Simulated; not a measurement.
**AlFe (Pm-3m): which electronic and magnetic state is lowest**

Task: compare starts of the moments and shells of AlFe (Pm-3m) at a fixed cell.

Method: DFT LDA, scalar-relativistic, plane waves, PAW.

### Step 1. The starting structure

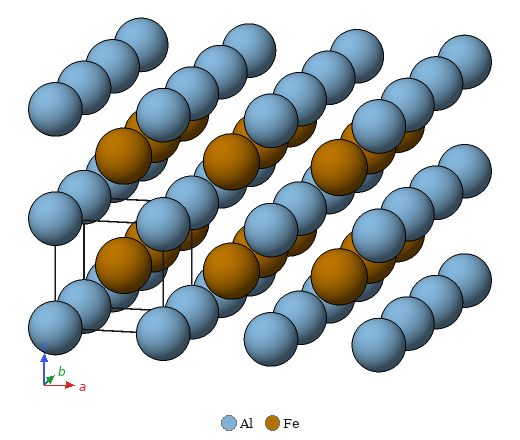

The starting structure, seen slightly off an axis (aluminium light blue, iron orange). 3×3×2 cells are drawn. Atoms on the faces are drawn again on the opposite ones.

Structure file:

```
CELL_PARAMETERS angstrom
2.91000 0.00000 0.00000
0.00000 2.91000 0.00000
0.00000 0.00000 2.91000
ATOMIC_POSITIONS crystal
Al 0.00000 0.00000 0.00000
Fe 0.50000 0.50000 0.50000
```

The cell is the deposited one, not relaxed. An earlier run on this cell at LDA gave -16.21 GPa at 12.321 Å³/atom (12×12×12 mesh), no gap, moments in the atoms' spheres Fe 0.77 μB. The cell is stretched at this level.

### Step 2. No spin polarisation

The input, input.yaml:

```yaml
crystal:
  lattice:
    - [2.9100011415, 0.0, 0.0]
    - [0.0, 2.9100011415, 0.0]
    - [0.0, 0.0, 2.9100011415]
  atoms:
    - { symbol: Al, position: [0.0, 0.0, 0.0] }
    - { symbol: Fe, position: [0.5, 0.5, 0.5] }
basis:
  ecutwfc: 420
  ecutrho_ratio: 4
kpoints:
  mp_grid: { grid: [12, 12, 12] }
hamiltonian:
  xc: lda
scf:
  occupations: { method: gaussian, width: 0.05 }
output:
  forces: true
  stress: true
  eigenvalues: true
```

Launch:

```sh
$ dft run input.yaml --threads 4 --pin off --max-ram 9216MiB --backend cpu --events-out ev --progress --plain --runs-dir out
```

The log of the run (excerpt; [...] marks lines left out):

```text
Warning: RAYON_NUM_THREADS=4 ignored (pool sized by the plan → 4); use --threads N
[...]
Pseudopotentials: kind: paw
Pseudopotential: Al, paw, valence charge 3, recommended cutoff 420 eV (normal), Al.paw
Pseudopotential: Fe, paw, valence charge 16, recommended cutoff 420 eV (normal), Fe.paw
Functional definition: SPW92
[...]
Crystal: 2 atoms, lattice volume = 24.642 Å³
Basis set: ecut = 420 eV, 461 PW (Γ)
Bands: 14, of which v1, the nominal top of the filled ones, is band 10 counted from 1 (9 counted from 0)
Symmetry: 48 space group operations
Space group: Pm-3m (ITA 221), of the structure as read, at distance tolerance 2.9e-5 Å
k-points: 84 of 1728
[...]
SCF iter   1: F=—  HF=-4933.519365 eV  |F-HF|=—  |Δ(HF+E_count)|=         —  Δρ=1.04e-2  dr2=1.01e-2  ethr=1.77e-3  ⟨swp⟩=4.4  Hψ=5500  notcnv=0
[...]
SCF iter   6: F=-4933.517420 eV  HF=-4933.517420 eV  |F-HF|=4.18e-11  |Δ(HF+E_count)|=  4.87e-10  Δρ=9.14e-7  dr2=1.09e-10  ethr=9.90e-12  ⟨swp⟩=2.4  Hψ=3797  notcnv=0
[...]
SCF converged after 6 iterations
Free energy (F): -4933.517420 eV
[...]
E sigma→0 (E₀):  -4933.515740 eV
Entropy (-TS):   -0.003360 eV (-1.680 meV/atom)
Fermi energy:    13.035689 eV
[...]
--- Forces (eV/Å), atoms counted from 1 ---
  atom   1  Al    -0.00000000     0.00000000     0.00000000
  atom   2  Fe     0.00000000    -0.00000000     0.00000000
[...]
--- Stress (GPa, compression-positive) ---
      -17.342335       0.000000       0.000000
       -0.000000     -17.342335       0.000000
        0.000000       0.000000     -17.342335
  P = ⅓ Tr σ = -17.3423 GPa (-173.423 kbar)
--- Band table (eV; the first three rows and the last of 84) ---
  k-point 0: bands = ["-72.3617", "-38.8231", "-38.8231", "-38.8231", "2.9760", "10.9124", "10.9124", "13.1990", "13.1990", "13.1990", "19.2460", "19.2460", "19.2460", "22.3597"]
[...]
```

Wall time 1.7 s (4 threads of Intel Xeon at 2.50GHz (Skylake/Cascade Lake), shared host); peak memory 0.34 GiB.

Result: volume 12.321 Å³/atom, pressure -17.34 GPa, a metal on this mesh.

### Step 3. Antiferromagnetic, doubled cell, propagation vector (0, 0, 1/2)

The input, input.yaml:

```yaml
crystal:
  lattice:
    - [2.9100011415, 0.0, 0.0]
    - [0.0, 2.9100011415, 0.0]
    - [0.0, 0.0, 5.820002283]
  atoms:
    - { symbol: Al, position: [0.0, 0.0, 0.0] }
    - { symbol: Fe, position: [0.5, 0.5, 0.25], spin: 2.5 }
    - { symbol: Al, position: [0.0, 0.0, 0.5] }
    - { symbol: Fe, position: [0.5, 0.5, 0.75], spin: -2.5 }
basis:
  ecutwfc: 420
  ecutrho_ratio: 4
kpoints:
  mp_grid: { grid: [12, 12, 6] }
hamiltonian:
  xc: lda
scf:
  occupations: { method: gaussian, width: 0.05 }
output:
  forces: true
  stress: true
  eigenvalues: true
  populations: true
  write_density: true
  write_potential: true
  elf: true
  volumetric_format: npy
magnetization:
  spin_polarized: true
```

Launch:

```sh
$ dft run input.yaml --threads 4 --pin off --max-ram 9216MiB --backend cpu --events-out ev --progress --plain --runs-dir out
```

The log of the run:

```text
Warning: RAYON_NUM_THREADS=4 ignored (pool sized by the plan → 4); use --threads N
Engine: dft, x86_64-unknown-linux-gnu
Pseudopotentials: kind: paw
Pseudopotential: Al, paw, valence charge 3, recommended cutoff 420 eV (normal), Al.paw
Pseudopotential: Fe, paw, valence charge 16, recommended cutoff 420 eV (normal), Fe.paw
Functional definition: SPW92
  exchange = slater_x
  correlation = pw_c
Crystal: 4 atoms, lattice volume = 49.284 Å³
Basis set: ecut = 420 eV, 943 PW (Γ)
Bands: 26, of which v1, the nominal top of the filled ones, is band 19 counted from 1 (18 counted from 0)
Symmetry: 16 space group operations
Space group: P4/mmm (ITA 123), of the structure as read, at distance tolerance 3.7e-5 Å
Magnetic group: BNS 123.348 (UNI 1008), of the structure as read, at distance tolerance 3.7e-5 Å
k-points: 112 of 864
Non-local potential: Al, projectors of the file, l = 0: 2, l = 1: 2, l = 2: 1
Non-local potential: Fe, projectors of the file, l = 0: 3, l = 1: 2, l = 2: 3, l = 3: 1
PAW form: soft (Blöchl's): semilocal exchange-correlation on the pseudo side does not see the compensation charge
PAW frozen core: Al, regenerated for the run's functional, and the local potential with it (the file was generated under x = pbe(κ = 0.804, μ = 0.2195149727645171), c = pbe(β = 0.06672455060314922))
PAW frozen core: Fe, regenerated for the run's functional, and the local potential with it (the file was generated under x = pbe(κ = 0.804, μ = 0.2195149727645171), c = pbe(β = 0.06672455060314922))
PAW one-centre angular grid: Al, 110 points (default); XC on 64 Gauss nodes
PAW one-centre angular grid: Fe, 590 points (default); XC on 64 Gauss nodes
Initial density: superposition of atomic densities (chi_scale 0.1, normalization cell)
Starting moments: Σ|m| = 5 μB on 2 of 4 sites
Starting magnetic order: antiferromagnet; a translation exchanges its spin sublattices: spin-degenerate at every k-point
Initial wavefunctions: pseudopotential atomic-orbital guess
Functional: x = slater, c = lda
SCF iter   1: F=—  HF=-9866.575574 eV  |F-HF|=—  |Δ(HF+E_count)|=         —  Δρ=1.05e-1 (↑1.05e-1 ↓1.05e-1)  dr2=2.71e0  dr2_m=3.95e0  M=0.000 μB ∫|m|=2.458 μB  β_m=0.30  ethr=3.10e-3  ⟨swp⟩=5.4  Hψ=12264  notcnv=0  defer=6
Mixer restart at iter 1: flushing history
preconditioner: auto → Kerker (q_TF=auto, 2.613 Å⁻¹)  [metal: Δε(μ)=0.011 eV  Ē_g=6.349 eV  σ=0.050 eV  W_gap=0.12  n_scr=16 (ndim 8)  ℏωp=24.8 eV  f_vac=0.000  D(μ)=4.35/eV (n_scr^D=54)]
spin=Collinear: Kerker preconditioning applied to the charge; magnetization (m = ρ↑ − ρ↓) channel mixes plain (no charge-response kernel on spin).
SCF iter   2: F=—  HF=-9865.106644 eV  |F-HF|=—  |Δ(HF+E_count)|=    1.47e0  Δρ=6.02e-2 (↑6.02e-2 ↓6.02e-2)  dr2=3.32e-1  dr2_m=1.55e0  M=0.000 μB ∫|m|=2.601 μB  β_m=0.45  ethr=3.10e-3  ⟨swp⟩=2.4  Hψ=5301  notcnv=0  defer=202
SCF iter   3: F=—  HF=-9866.624867 eV  |F-HF|=—  |Δ(HF+E_count)|=    1.52e0  Δρ=4.78e-2 (↑4.78e-2 ↓4.78e-2)  dr2=2.21e-1  dr2_m=9.81e-1  M=0.000 μB ∫|m|=2.053 μB  β_m=0.49  ethr=8.75e-4  ⟨swp⟩=2.9  Hψ=5735  notcnv=0  defer=205
SCF iter   4: F=—  HF=-9867.093364 eV  |F-HF|=—  |Δ(HF+E_count)|=   4.68e-1  Δρ=1.48e-2 (↑1.48e-2 ↓1.48e-2)  dr2=1.55e-1  dr2_m=7.60e-2  M=0.000 μB ∫|m|=1.475 μB  β_m=0.71  ethr=5.81e-4  ⟨swp⟩=2.7  Hψ=5727  notcnv=0  defer=199
SCF iter   5: F=—  HF=-9866.980925 eV  |F-HF|=—  |Δ(HF+E_count)|=   1.12e-1  Δρ=9.36e-3 (↑9.36e-3 ↓9.36e-3)  dr2=1.12e-1  dr2_m=3.38e-3  M=0.000 μB ∫|m|=1.181 μB  β_m=0.86  ethr=4.09e-4  ⟨swp⟩=2.9  Hψ=4962  notcnv=0  defer=199
SCF iter   6: F=—  HF=-9867.047425 eV  |F-HF|=—  |Δ(HF+E_count)|=   6.65e-2  Δρ=2.66e-3 (↑2.66e-3 ↓2.66e-3)  dr2=7.05e-3  dr2_m=8.02e-4  M=0.000 μB ∫|m|=1.302 μB  β_m=0.93  ethr=2.96e-4  ⟨swp⟩=2.2  Hψ=4998  notcnv=0  defer=215
SCF iter   7: F=—  HF=-9867.053627 eV  |F-HF|=—  |Δ(HF+E_count)|=   6.20e-3  Δρ=1.45e-3 (↑1.45e-3 ↓1.45e-3)  dr2=2.45e-3  dr2_m=2.77e-4  M=0.000 μB ∫|m|=1.310 μB  β_m=0.96  ethr=1.85e-5  ⟨swp⟩=2.0  Hψ=4247  notcnv=0  defer=215
SCF iter   8: F=—  HF=-9867.053959 eV  |F-HF|=—  |Δ(HF+E_count)|=   3.32e-4  Δρ=4.62e-4 (↑4.62e-4 ↓4.62e-4)  dr2=1.98e-5  dr2_m=9.10e-5  M=0.000 μB ∫|m|=1.310 μB  β_m=0.98  ethr=6.46e-6  ⟨swp⟩=2.0  Hψ=4080  notcnv=0  defer=215
SCF iter   9: F=—  HF=-9867.053950 eV  |F-HF|=—  |Δ(HF+E_count)|=   8.80e-6  Δρ=1.50e-4 (↑1.50e-4 ↓1.50e-4)  dr2=3.96e-5  dr2_m=1.40e-7  M=0.000 μB ∫|m|=1.304 μB  β_m=0.99  ethr=5.21e-8  ⟨swp⟩=2.0  Hψ=4082  notcnv=0  defer=215
[... 1 line left out ...]
SCF iter  11: F=—  HF=-9867.053950 eV  |F-HF|=—  |Δ(HF+E_count)|=   8.38e-9  Δρ=4.45e-6 (↑4.45e-6 ↓4.45e-6)  dr2=1.14e-8  dr2_m=5.33e-9  M=0.000 μB ∫|m|=1.305 μB  β_m=0.89  ethr=3.45e-11  ⟨swp⟩=2.0  Hψ=5051  notcnv=0  defer=215
SCF iter  12: F=-9867.053950 eV  HF=-9867.053950 eV  |F-HF|=8.93e-10  |Δ(HF+E_count)|=  6.66e-10  Δρ=9.30e-7 (↑9.30e-7 ↓9.30e-7)  dr2=1.05e-9  dr2_m=1.03e-10  M=0.000 μB ∫|m|=1.305 μB  ethr=2.99e-11  ⟨swp⟩=9.8  Hψ=17322  notcnv=0
SCF 1 converged in 12 iterations: F = -9867.053950 eV  dr2 = 1.05e-9
Initial density: read from a saved state, or passed on in memory by an earlier SCF of this step, an earlier step, the calling program or the single point that the run made first
Starting moments: Σ|m| = 5 μB on 2 of 4 sites; this step starts from the density that it was given
Initial wavefunctions: those read from a saved state, or passed on in memory by an earlier step or the calling program
the translation (0, 0, 0.5) carries every atom to within crystal.symmetry.tolerance of an atom of its element with the starting moment reversed, but both spin channels are solved: the run starts from a saved state that isn't shown to keep it, or this solve from the single point that its walk made first
iter 1 solved again at ethr=2.77e-12 eV; its pass at ethr=2.63e-6 eV (dr2=1.05e-9 eV) is discarded
SCF iter   1: F=—  HF=-9867.053950 eV  |F-HF|=—  |Δ(HF+E_count)|=         —  Δρ=9.30e-7 (↑9.30e-7 ↓9.30e-7)  dr2=1.05e-9  dr2_m=1.03e-10  M=0.000 μB ∫|m|=1.305 μB  ethr=2.77e-12  ⟨swp⟩=1.0  Hψ=29024  notcnv=0
preconditioner: auto → Kerker (q_TF=auto, 2.613 Å⁻¹)  [metal: Δε(μ)=0.010 eV  Ē_g=6.340 eV  σ=0.050 eV  W_gap=0.12  n_scr=16 (ndim 8)  ℏωp=24.8 eV  f_vac=0.000  D(μ)=4.54/eV (n_scr^D=54)]
spin=Collinear: Kerker preconditioning applied to the charge; magnetization (m = ρ↑ − ρ↓) channel mixes plain (no charge-response kernel on spin).
SCF iter   2: F=—  HF=-9867.079354 eV  |F-HF|=—  |Δ(HF+E_count)|=   2.54e-2  Δρ=8.45e-3 (↑8.45e-3 ↓6.51e-3)  dr2=1.02e-1  dr2_m=6.14e-3  M=1.325 μB ∫|m|=1.456 μB  ethr=2.63e-6  ⟨swp⟩=1.0  Hψ=28382  notcnv=0
SCF iter   3: F=—  HF=-9867.080565 eV  |F-HF|=—  |Δ(HF+E_count)|=   1.21e-3  Δρ=1.03e-3 (↑4.85e-4 ↓1.03e-3)  dr2=1.72e-3  dr2_m=8.69e-5  M=1.479 μB ∫|m|=1.652 μB  ethr=2.63e-6  ⟨swp⟩=1.0  Hψ=16833  notcnv=0
SCF iter   4: F=—  HF=-9867.080518 eV  |F-HF|=—  |Δ(HF+E_count)|=   4.64e-5  Δρ=5.95e-5 (↑2.94e-5 ↓5.95e-5)  dr2=4.76e-6  dr2_m=4.51e-7  M=1.486 μB ∫|m|=1.661 μB  ethr=2.63e-6  ⟨swp⟩=1.0  Hψ=12544  notcnv=0
this SCF's setup event announced max_iter 4: a cap that the engine derives, which gives way to 188 iterations because this look along open shells stands lower than the state that it set out from. From here on the SCF can send more iterations than it announced.
SCF iter   5: F=—  HF=-9867.080518 eV  |F-HF|=—  |Δ(HF+E_count)|=   2.64e-7  Δρ=1.13e-5 (↑4.11e-6 ↓1.13e-5)  dr2=2.09e-7  dr2_m=6.38e-9  M=1.486 μB ∫|m|=1.662 μB  ethr=1.55e-8  ⟨swp⟩=1.0  Hψ=12544  notcnv=0
SCF iter   6: F=-9867.080518 eV  HF=-9867.080518 eV  |F-HF|=3.05e-9  |Δ(HF+E_count)|=   4.68e-9  Δρ=1.69e-6 (↑1.07e-6 ↓1.69e-6)  dr2=3.13e-9  dr2_m=3.48e-10  M=1.486 μB ∫|m|=1.662 μB  ethr=2.63e-10  ⟨swp⟩=1.0  Hψ=12544  notcnv=0
SCF iter   7: F=-9867.080518 eV  HF=-9867.080518 eV  |F-HF|=3.04e-9  |Δ(HF+E_count)|=  9.09e-12  Δρ=1.69e-6 (↑1.08e-6 ↓1.69e-6)  dr2=3.12e-9  dr2_m=3.56e-10  M=1.486 μB ∫|m|=1.662 μB  ethr=8.25e-12  ⟨swp⟩=1.0  Hψ=14828  notcnv=0
SCF 2 converged in 7 iterations: F = -9867.080518 eV  dr2 = 3.12e-9
WARN: an SCF from ferromagnetic starting moments (0.00, -2.50, 0.00, -2.50 Bohr magnetons, atom by atom) was not made, by what the run has read of turns of its moments that order reads lower: the deck asks for what bars it, or types moments that do (magnetization.spin_polarized, in the input reference, names some of the keys), or the run goes by scf.lower_state_search: light, the default, which as a rule tries one only behind a close that has lost an order of both signs, or on which an open d or half-filled 4f shell of a PAW file has lost a moment that was set nearer to Hund's than to what is left; or, under a Hubbard U, one that names an f shell that the input leaves bare beside given moments, or a larger moment for a shell of low spin that is given one. standard, with a start from the atoms, tries one behind each close (in a relaxation, ahead of its steps or at their end). To set out from that order, type those moments (crystal.atoms[].spin; where shells were raised to Hund's moment, beside crystal.symmetry.detect: false) under scf.lower_state_search: light. The bands of the close that named these starting moments, or of the one ahead of a search that led to it (under cold or Methfessel-Paxton smearing those of the Gaussian ahead of it) read a cost of -6.33 meV for the turn to them, carried on from a small turn (-6.33 by the pairs of d shells alone)
SCF converged after 12 iterations
Magnetization: 0.0000 μB (19.0000 up, 19.0000 down)
Absolute magnetization: 1.3056 μB (∫|ρ↑−ρ↓|, with the PAW one-centre terms)
Spin contamination: 0.3761 ħ² per cell (⟨S²⟩ above its minimum at these occupations)
Per-site moments (μB) at R_I (Å): [(7.645922429719974e-19, 1.039555651852045), (0.605214572330288, 1.039555651852045), (-3.4455324277418813e-18, 1.039555651852045), (-0.605214572330288, 1.039555651852045)]
Free energy (F): -9867.053950 eV
Harris-Foulkes:  -9867.053950 eV  (|F-HF|=8.93e-10)
Internal energy: -9867.048275 eV  (E = F + TS)
E sigma→0 (E₀):  -9867.051113 eV
Entropy (-TS):   -0.005675 eV (-1.419 meV/atom)
Fermi energy:    13.131635 eV
--- Per-component energies (eV) ---
  E_band       = -520.159168
  E_kinetic    = 761.479414
  E_local      = -5580.814439  (includes V_loc(G=0)·N_el)
  E_nonlocal   = 462.919572
  E_hartree    = 2404.090401
  E_xc         = -316.257315
  E_vxc        = -366.048448  (∫ρ·V_xc dr)
  E_paw        = -3497.861360  (= ΣΔE_a)
  E_vpaw       = -605.874600  (= ΣTr[D̂ρ^β])
  E_aug_tail   = 0.001544  (compensation charges beyond the density's cutoff)
  E_ewald      = -4101.520595
  E_core_change = 0.914504  (= ΣΔE_core)
  E_smearing   = -0.005675  (= −TS)
  E_closure    = -0.000000  (closes the sum)
  Σ components = -9867.053950   (vs F -9867.053950, Δ=0.00e0)
--- Forces (eV/Å), atoms counted from 1 ---
  atom   1  Al    -0.00000000     0.00000000    -0.00000000
  atom   2  Fe     0.00000000     0.00000000     0.00000000
  atom   3  Al    -0.00000000     0.00000000     0.00000000
  atom   4  Fe     0.00000000     0.00000000     0.00000000
  max |Σ_I F_I| component: 4.97e-29 eV/Å
--- Stress (GPa, compression-positive) ---
      -16.898367       0.000000       0.000000
        0.000000     -16.898367       0.000000
        0.000000       0.000000     -15.971303
  P = ⅓ Tr σ = -16.5893 GPa (-165.893 kbar)
--- Band table (eV; the first three rows and the last of 224) ---
  k-point 0 ↑: bands = ["-72.6810", "-72.0262", "-39.1782", "-39.1264", "-39.1264", "-38.5462", "-38.4878", "-38.4878", "2.9765", "7.0377", "7.3242", "10.8695", "10.8934", "11.5874", "12.1598", "12.1598", "12.9641", "13.2683", "13.2683", "13.5870", "14.1981", "19.2469", "19.2469", "19.2470", "21.7276", "22.3628"]
  k-point 1 ↑: bands = ["-72.6810", "-72.0262", "-39.1780", "-39.1264", "-39.1264", "-38.5465", "-38.4878", "-38.4878", "3.1036", "5.9801", "8.4487", "10.8796", "10.9002", "11.5492", "12.2039", "12.2039", "12.9655", "13.1976", "13.1976", "13.5853", "14.2569", "18.2440", "19.4342", "19.4342", "21.7802", "22.3325"]
  k-point 2 ↑: bands = ["-72.6810", "-72.0262", "-39.1774", "-39.1264", "-39.1264", "-38.5471", "-38.4878", "-38.4878", "3.4816", "4.9434", "9.5997", "10.7843", "10.9753", "11.4589", "12.3146", "12.3146", "12.9684", "13.0355", "13.0355", "13.5819", "14.5352", "16.6328", "19.9618", "19.9618", "21.7549", "21.7549"]
  k-point 111 ↓: bands = ["-72.6730", "-72.0181", "-39.1744", "-39.1744", "-39.1671", "-38.5375", "-38.5375", "-38.5370", "8.9789", "9.2071", "10.1933", "10.1933", "10.4301", "10.4301", "11.8292", "12.1660", "13.5703", "13.9553", "13.9553", "14.0827", "14.1715", "14.1715", "16.2228", "16.4547", "17.0191", "17.3470"]
--- Löwdin populations: 4 sites ---
  site symbol       q [e]    m [muB]
     0     Al      3.1458     0.0000
     1     Fe     15.7023     0.6293
     2     Al      3.1458     0.0000
     3     Fe     15.7023    -0.6293
  spilling = 0.007996 (of n_electrons = 38.000000)
```

Caution: the run may have ended on a state that is not the lowest.

It took 53 s on 4 threads of Intel Xeon at 2.50GHz (Skylake/Cascade Lake), shared host; peak memory 1 GiB.

In short: volume 12.321 Å³/atom, pressure -16.59 GPa, no gap, moments in the atoms' spheres Fe 0.61, -0.61 μB.

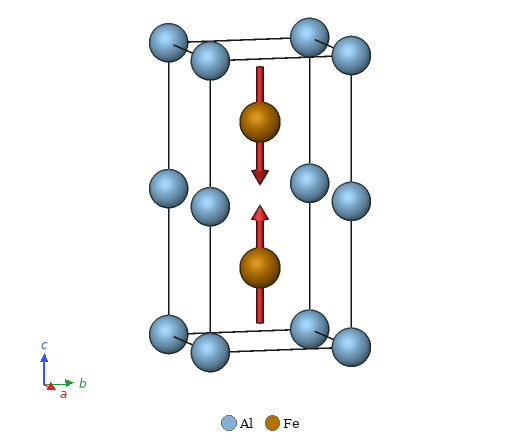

Spin moments on the atoms; the longest arrow is 0.61 μB, and the direction is arbitrary without spin–orbit coupling.

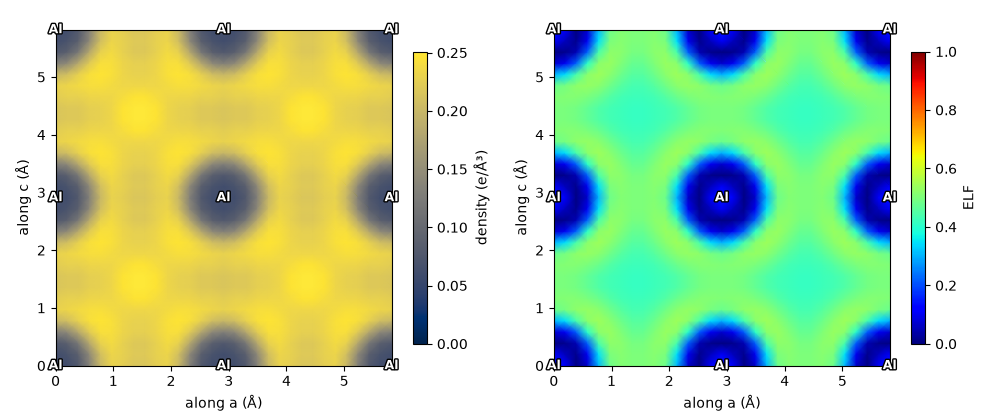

Density (left) and ELF (right) in a lattice plane of the grid's cell (edges 2.91 and 5.82 Å, at 0.000 of the third edge), which holds Al. Only atoms in the plane are labelled. Both are smooth fields of the valence electrons: close to the nuclei they are not physical.

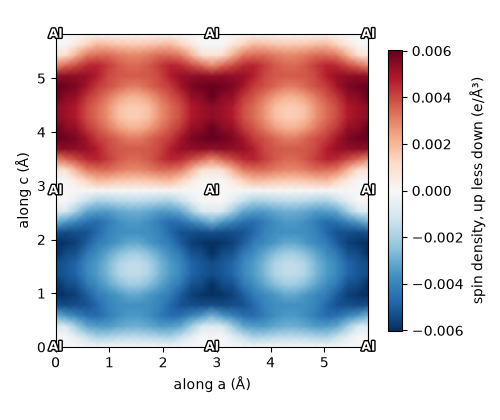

Spin density in a lattice plane of the grid's cell (edges 2.91 and 5.82 Å, at 0.000 of the third edge), which holds Al.

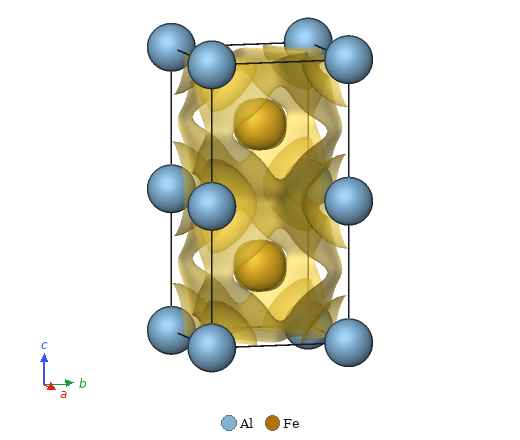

Surface of ELF = 0.48, drawn in one cell.

The highest ELF values outside the cores: 0.54 in the shell around Al, 1.1 Å from Al.

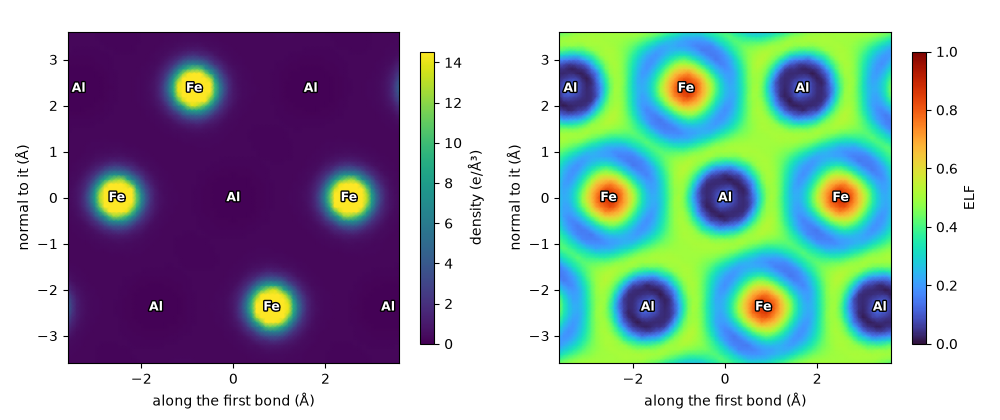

Density and ELF in the plane through atom 1 (Al) and two of its nearest Fe neighbours; the density scale stops at 14.54 e/Å³.

(Continued in part 2 of 2.)
